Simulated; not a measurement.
# Structure of CuI

CuI (space group P6₃mc, No. 186); a = 4.128 Å and c = 6.814 Å. This is the relaxed structure, by PBEsol with D3(BJ) dispersion.

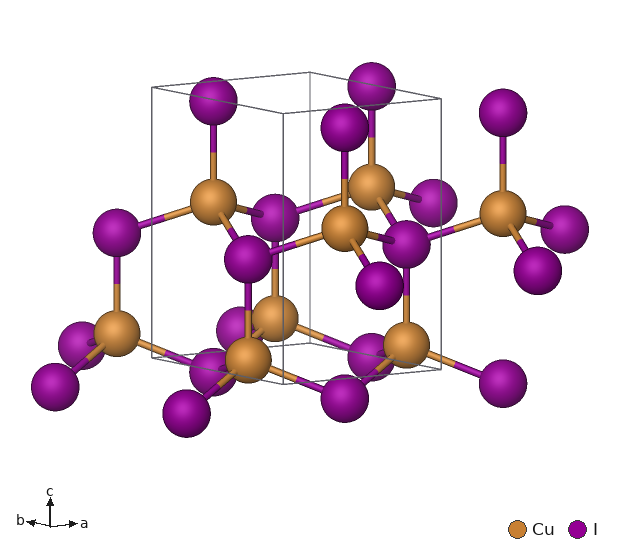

The frame is the conventional cell. Atoms beyond the cell are drawn where they complete the neighbours of those inside.

**By how many I atoms is Cu surrounded, and in which shape?** Four I, at the corners of a tetrahedron, 2.53–2.54 Å away.

**And seen from I: to which atoms is it bound?** To four Cu.

**Which formula do these two numbers give?** Each Cu has 4 bonds to I and each I has 4 to Cu, so there is 4/4 = 1 I for each Cu: CuI.

CuI normally takes another structure (F4̄3m).

Cost of the run (cell relaxation, PBEsol+D3(BJ), CuI, 4 atoms, k-mesh 6×6×4, cutoff 420 eV): 18 s of wall time on 4 threads of Arm Neoverse V1, shared host.
